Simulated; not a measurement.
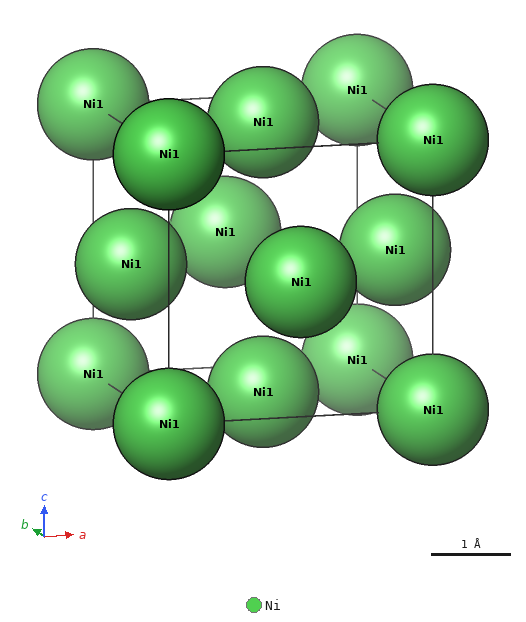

The input geometry (spheres-only view of the cell 4 times as large as that of the calculation, set on its symmetry axes, seen slightly off an axis; atoms are numbered from 1 in the order of the input).

## Run report: Ni, single-point calculation

- system: Ni (Fm-3m, 1 atom in the cell)
- method: DFT PBE, scalar-relativistic, plane waves, PAW, spin-polarised

The structure derives from an entry of the Crystallography Open Database. Figures and captions count atoms from 1; the log counts them from 0 in places.

## What the program printed
```
Warning: the band count 13 (scf.n_extra_bands) hosts the net moment |M| = 0.7500 μB (N_el = 18) but caps the reachable moment at 2·n_bands − N_el = 8.0000 μB, below the 14 bands that the automatic rule leaves for it — a moment growing past the seed, or the majority channel's smearing tail, pins there with fewer empty majority states than that count leaves; raise or omit scf.n_extra_bands unless the cap is intended
scf.n_extra_bands = 4 over 9 filled bands (N_el = 18.0): the run solves 13 bands
Engine: dft, x86_64-unknown-linux-gnu
Pseudopotentials: kind: paw
Pseudopotential: Ni, paw, valence charge 18, recommended cutoff 420 eV (normal), Ni.paw
Functional definition: PBE
  parameter kappa = 0.804
  parameter beta = 0.06672455060314922
  exchange = pbe_x(kappa = kappa, mu = beta*pi^2/3)
  correlation = pbe_c(beta = beta)
Crystal: 1 atoms, lattice volume = 10.889 Å³
Basis set: ecut = 420 eV, 181 PW (Γ), exchange–correlation on 36×36×36 points (8 copies of the dense FFT grid, shifted against one another)
Bands: 13, of which v1, the nominal top of the filled ones, is band 9 counted from 1 (8 counted from 0)
Symmetry: 48 space group operations
Space group: Fm-3m (ITA 225), of the structure as read, at distance tolerance 2.2e-5 Å
Magnetic group: BNS 225.116 (UNI 1618), of the structure as read, at distance tolerance 2.2e-5 Å
k-points: 256 of 8000
Non-local potential: Ni, projectors of the file, l = 0: 3, l = 1: 2, l = 2: 3, l = 3: 1
PAW form: soft (Blöchl's): semilocal exchange-correlation on the pseudo side does not see the compensation charge
PAW one-centre angular grid: Ni, 590 points (default); XC on 64 Gauss nodes
Initial density: superposition of atomic densities (chi_scale 0.1, normalization cell)
Starting moments: Σ|m| = 0.75 μB on 1 of 1 site
Initial wavefunctions: pseudopotential atomic-orbital guess
Functional: x = pbe(κ = 0.804, μ = 0.2195149727645171), c = pbe(β = 0.06672455060314922)
SCF iter   1: F=—  HF=-5839.010531 eV  |F-HF|=—  |Δ(HF+E_count)|=         —  Δρ=9.11e-2 (↑1.21e-2 ↓9.11e-2)  dr2=6.44e-1  dr2_m=1.78e-1  M=0.869 μB ∫|m|=0.926 μB  β_m=0.30  ethr=3.10e-3  ⟨swp⟩=5.2  Hψ=34399  notcnv=0
Mixer restart at iter 1: flushing history
preconditioner: auto → none  [metal: Δε(μ)=0.011 eV  Ē_g=13.411 eV  σ=0.100 eV  W_gap=0.06  n_scr=0 (ndim 8)  ℏωp=35.6 eV  f_vac=0.000  D(μ)=1.31/eV (n_scr^D=14)]
SCF iter   2: F=—  HF=-5838.859121 eV  |F-HF|=—  |Δ(HF+E_count)|=   1.51e-1  Δρ=4.49e-2 (↑4.49e-2 ↓2.78e-2)  dr2=2.54e-1  dr2_m=1.20e-2  M=0.731 μB ∫|m|=0.796 μB  β_m=0.26  ethr=3.10e-3  ⟨swp⟩=2.5  Hψ=14242  notcnv=1
SCF iter   3: F=—  HF=-5839.077799 eV  |F-HF|=—  |Δ(HF+E_count)|=   2.19e-1  Δρ=2.02e-2 (↑2.02e-2 ↓1.07e-2)  dr2=2.38e-2  dr2_m=9.96e-3  M=0.732 μB ∫|m|=0.802 μB  β_m=0.50  ethr=1.41e-3  ⟨swp⟩=2.4  Hψ=11535  notcnv=0
SCF iter   4: F=—  HF=-5839.583311 eV  |F-HF|=—  |Δ(HF+E_count)|=   5.06e-1  Δρ=2.09e-2 (↑1.25e-2 ↓2.09e-2)  dr2=6.65e-2  dr2_m=2.93e-3  M=0.668 μB ∫|m|=0.750 μB  β_m=0.39  ethr=1.32e-4  ⟨swp⟩=2.3  Hψ=12655  notcnv=0
SCF iter   5: F=—  HF=-5839.720182 eV  |F-HF|=—  |Δ(HF+E_count)|=   1.37e-1  Δρ=3.26e-3 (↑2.77e-3 ↓3.26e-3)  dr2=1.90e-4  dr2_m=8.53e-4  M=0.646 μB ∫|m|=0.737 μB  β_m=0.45  ethr=1.32e-4  ⟨swp⟩=2.2  Hψ=14062  notcnv=0
SCF iter   6: F=—  HF=-5839.724756 eV  |F-HF|=—  |Δ(HF+E_count)|=   4.57e-3  Δρ=2.30e-3 (↑5.50e-4 ↓2.30e-3)  dr2=2.72e-4  dr2_m=1.77e-4  M=0.641 μB ∫|m|=0.733 μB  β_m=0.69  ethr=1.06e-6  ⟨swp⟩=2.7  Hψ=13451  notcnv=0
SCF iter   7: F=—  HF=-5839.725543 eV  |F-HF|=—  |Δ(HF+E_count)|=   7.87e-4  Δρ=1.11e-3 (↑2.27e-4 ↓1.11e-3)  dr2=6.71e-5  dr2_m=3.85e-5  M=0.639 μB ∫|m|=0.731 μB  β_m=0.84  ethr=1.06e-6  ⟨swp⟩=2.0  Hψ=9056  notcnv=0
SCF iter   8: F=—  HF=-5839.725617 eV  |F-HF|=—  |Δ(HF+E_count)|=   7.40e-5  Δρ=7.38e-5 (↑7.38e-5 ↓2.90e-5)  dr2=7.08e-7  dr2_m=5.83e-8  M=0.638 μB ∫|m|=0.730 μB  β_m=0.92  ethr=3.73e-7  ⟨swp⟩=2.0  Hψ=9348  notcnv=0
SCF iter   9: F=—  HF=-5839.725617 eV  |F-HF|=—  |Δ(HF+E_count)|=   4.41e-7  Δρ=6.57e-5 (↑2.10e-5 ↓6.57e-5)  dr2=4.60e-7  dr2_m=5.81e-8  M=0.638 μB ∫|m|=0.730 μB  β_m=0.93  ethr=3.94e-9  ⟨swp⟩=1.5  Hψ=7977  notcnv=0
SCF iter  10: F=—  HF=-5839.725617 eV  |F-HF|=—  |Δ(HF+E_count)|=   6.93e-8  Δρ=8.17e-6 (↑1.76e-6 ↓8.17e-6)  dr2=5.58e-9  dr2_m=1.19e-9  M=0.638 μB ∫|m|=0.730 μB  β_m=0.97  ethr=2.55e-9  ⟨swp⟩=2.2  Hψ=8782  notcnv=0
SCF iter  11: F=-5839.725617 eV  HF=-5839.725617 eV  |F-HF|=2.40e-10  |Δ(HF+E_count)|=  5.61e-10  Δρ=1.61e-6 (↑5.86e-7 ↓1.61e-6)  dr2=3.20e-10  dr2_m=2.87e-11  M=0.638 μB ∫|m|=0.730 μB  ethr=3.10e-11  ⟨swp⟩=4.9  Hψ=33626  notcnv=0
SCF 1 converged in 11 iterations: F = -5839.725617 eV  dr2 = 3.20e-10
  greatest PAW one-centre occupation: 1.001 electrons in one spin orbital (limit 2), on the Ni atom at site 0 (counted from 0), in its partial waves of l = 1
```

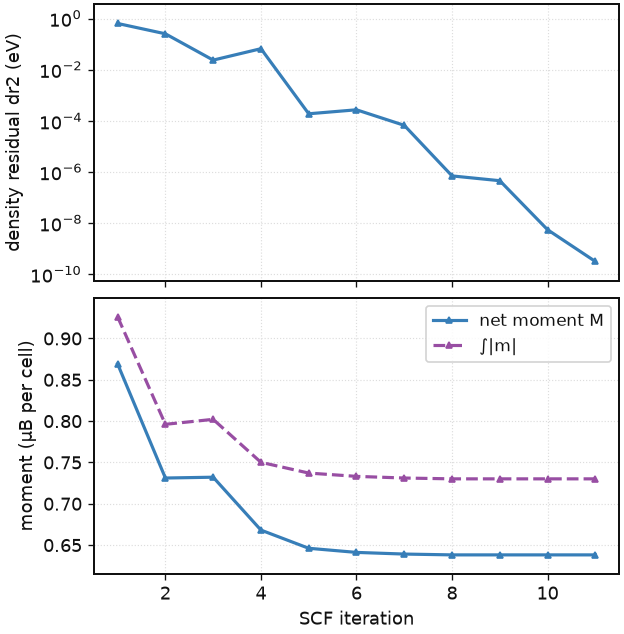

Convergence of the self-consistent field: density residual dr2 and magnetic moment against the SCF iteration. The residual comes down, with one marked jump up, by a factor of about 3, at step 4. The net moment goes from 0.9 to 0.6 μB per cell.

```
NSCF: frozen V_eff on 6 k-points
SCF converged after 11 iterations
Magnetization: 0.6382 μB (9.3191 up, 8.6809 down)
Absolute magnetization: 0.7311 μB (∫|ρ↑−ρ↓|, with the PAW one-centre terms)
Spin contamination: 0.0072 ħ² per cell (⟨S²⟩ above its minimum at these occupations)
Per-site moments (μB) at R_I (Å): [(0.6774867803556186, 1.0262744699354696)]
Free energy (F): -5839.725617 eV
Harris-Foulkes:  -5839.725617 eV  (|F-HF|=2.40e-10)
Internal energy: -5839.717091 eV  (E = F + TS)
E sigma→0 (E₀):  -5839.721354 eV
Entropy (-TS):   -0.008526 eV (-8.526 meV/atom)
Fermi energy:    18.170286 eV
--- Per-component energies (eV) ---
  E_band       = -284.667839
  E_kinetic    = 282.074108
  E_local      = -3438.353823  (includes V_loc(G=0)·N_el)
  E_nonlocal   = 635.504794
  E_hartree    = 1435.209123
  E_xc         = -84.796640
  E_vxc        = -109.344900  (∫ρ·V_xc dr)
  E_paw        = -1629.600673  (= ΣΔE_a)
  E_vpaw       = -524.968218  (= ΣTr[D̂ρ^β])
  E_aug_tail   = 0.000586  (compensation charges beyond the density's cutoff)
  E_ewald      = -3039.754566
  E_smearing   = -0.008526  (= −TS)
  E_closure    = -0.000000  (closes the sum)
  Σ components = -5839.725617   (vs F -5839.725617, Δ=0.00e0)
--- Forces (eV/Å), atoms counted from 1 ---
  atom   1  Ni    -0.00000000     0.00000000    -0.00000000
  max |Σ_I F_I| component: 1.27e-31 eV/Å
--- Stress (GPa, compression-positive) ---
        0.006531      -0.000000      -0.000000
       -0.000000       0.006531      -0.000000
       -0.000000      -0.000000       0.006531
  P = ⅓ Tr σ = 0.0065 GPa (0.065 kbar)
--- Band table (eV; the first three rows and the last of 512) ---
  k-point 0 ↑: bands = ["-85.5165", "-45.7739", "-45.7739", "-45.7739", "9.0445", "15.6969", "15.6969", "15.6969", "16.8890", "16.8890", "41.6469", "45.6106", "45.6106"]
  k-point 1 ↑: bands = ["-85.5157", "-45.7793", "-45.7746", "-45.7746", "9.1425", "15.6712", "15.7192", "15.7192", "16.8794", "16.8794", "41.3505", "44.2035", "45.3296"]
  k-point 2 ↑: bands = ["-85.5133", "-45.7948", "-45.7769", "-45.7769", "9.4330", "15.6002", "15.7795", "15.7795", "16.8568", "16.8568", "39.9186", "42.9622", "44.7798"]
  k-point 255 ↓: bands = ["-84.6184", "-45.0890", "-45.0890", "-45.0260", "14.7433", "15.6695", "15.6695", "17.3954", "18.5691", "26.0027", "26.0027", "28.2275", "29.2800"]
--- Löwdin populations: 1 site ---
  site symbol       q [e]    m [muB]
     0     Ni     17.7788     0.6689
  spilling = 0.012287 (of n_electrons = 18.000000)
```

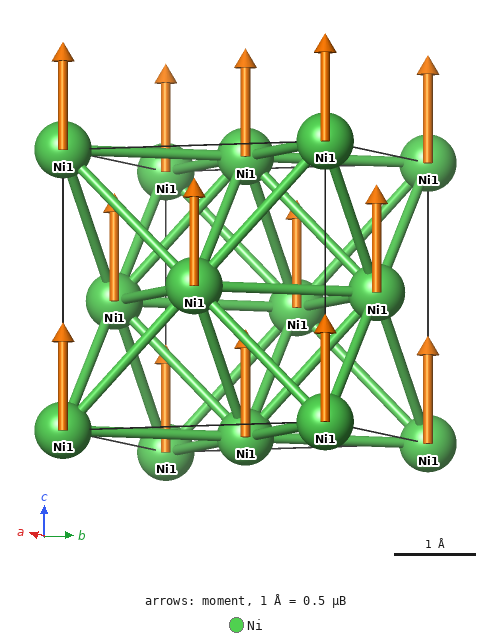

Magnetic moments of the sites as orange arrows (ball-and-stick view of the cell 4 times as large as that of the calculation, set on its symmetry axes, seen at an oblique angle; atoms are numbered from 1 in the order of the input); small moments hardly show. The run is collinear, so the axis drawn is arbitrary. Site moments: Ni1 (0.68 μB). They are counted near the atoms and needn't add up to the moment of the cell.

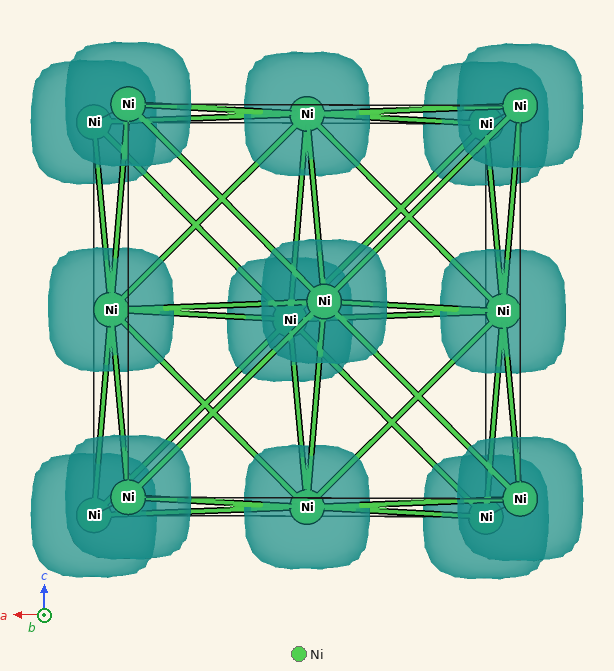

Isosurfaces of the spin density (up minus down) at +0.15 (teal) and −0.15 e/Å³ (pink), seen at an oblique angle. Sticks mark near contacts. The outline is the cell set on symmetry axes. The cell of the calculation (1 atoms) carries 0.6 μB net. Only one sign reaches the isovalue. The fields are those of the smooth PAW valence density.

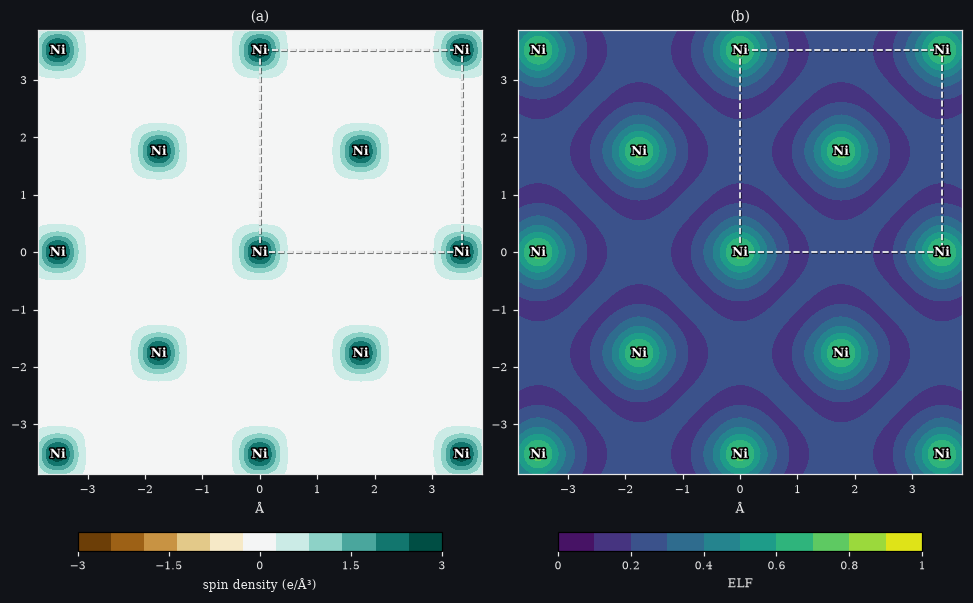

(a) spin density (up minus down); (b) ELF on the (010) plane of the conventional cell. Atoms in the plane: Ni. Ni–Ni (2.49 Å): the ELF is about 0.25 at the midpoint (no localised pair between them). The strong features right at Ni lie inside the PAW spheres (semicore, d or f shells) and say nothing about bonding. The cell of the calculation (1 atoms) carries 0.6 μB net.

This output came from the following input.

## The input
```yaml
crystal:
  lattice:
    - [0.0, 1.759237908, 1.759237908]
    - [1.759237908, 0.0, 1.759237908]
    - [1.759237908, 1.759237908, 0.0]
  atoms:
    - { symbol: Ni, position: [0.0, 0.0, 0.0], spin: 0.75 }
basis:
  ecutwfc: 420
kpoints:
  mp_grid: { grid: [20, 20, 20] }
  band_path:
    path:
      - [0.0, 0.0, 0.0]
      - [0.5, 0.0, 0.5]
      - [0.625, 0.25, 0.625]
      - [0.375, 0.375, 0.75]
      - [0.5, 0.5, 0.5]
      - [0.5, 0.25, 0.75]
    npoints: 1
hamiltonian:
  xc: pbe
scf:
  occupations: { method: gaussian, width: 0.1 }
  n_extra_bands: 4
output:
  forces: true
  stress: true
  eigenvalues: true
  populations: true
  write_density: true
  write_potential: true
  elf: true
  volumetric_format: npy
magnetization:
  spin_polarized: true
```

Launched with:
```bash
dft run input.yaml --threads 1 --pin off --max-ram 2560MiB --backend cpu --events-out ev --progress --plain --runs-dir out
```

## Key numbers

```csv
quantity,value
outcome,converged
space group (tolerance 0.01 Å),Fm-3m (225)
electrons treated,18
free energy,−5839.7256 eV
Fermi energy,18.170 eV
gap on the k-point mesh,none (metallic)
net moment of the cell,0.64 μB
integrated absolute moment,0.73 μB
pressure,0.01 GPa
largest force (length of the vector),under 0.001 eV/Å
hardware,"1 thread of Intel Xeon @ 2.90GHz (Ice Lake), 64 GiB of memory available, shared host"
wall time,12 s
peak memory,0.37 GiB
```
